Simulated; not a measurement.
# SrCl₂: vibrational heat capacity

SrCl₂, cubic, space group Fm3̄m (No. 225), a = 7.181 Å. The phonons behind the curve were computed with RPBE from displaced atoms in supercells that cover a 4 × 4 × 4 mesh of wavevectors (a plane-wave cutoff of 420 eV and 4 × 4 × 4 k-points for the unit cell), at the computed lattice constants.

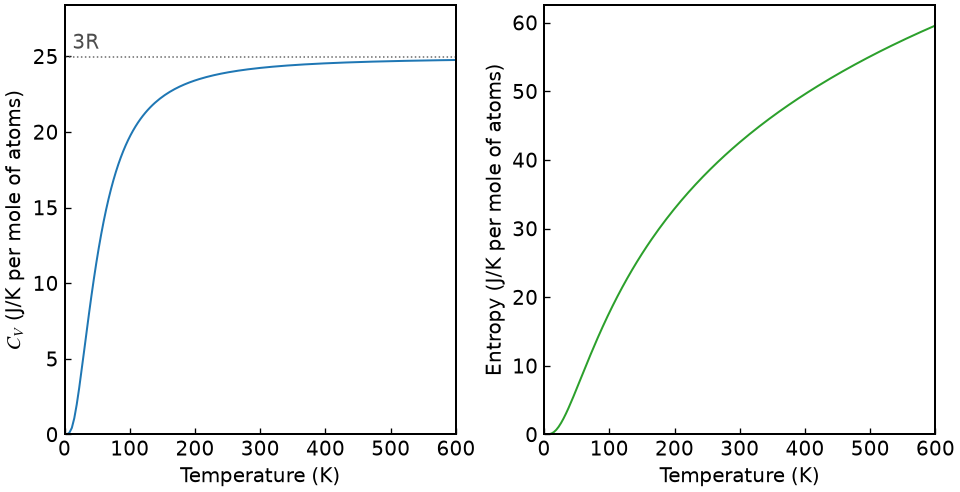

At 300 K the heat capacity is 24.2 J/K per mole of atoms, 97 % of the classical 3R = 24.9. It passes half of the classical value at 53 K. The highest phonon frequency is 206 cm⁻¹, which corresponds to 297 K: far below that temperature the stiffest modes are hardly excited. The vibrational entropy at 300 K is 42.6 J/K per mole of atoms. All of this is harmonic, at constant volume.

The run (finite-displacement phonons and thermal conductivity, RPBE, SrCl2, 3 atoms in the unit cell, k-mesh 4×4×4, cutoff 420 eV, q-mesh 4×4×4, third-order supercell 2×2×2, dense mesh 15×15×15) took 5.4 min on 4 threads of Arm Neoverse V1, shared host.
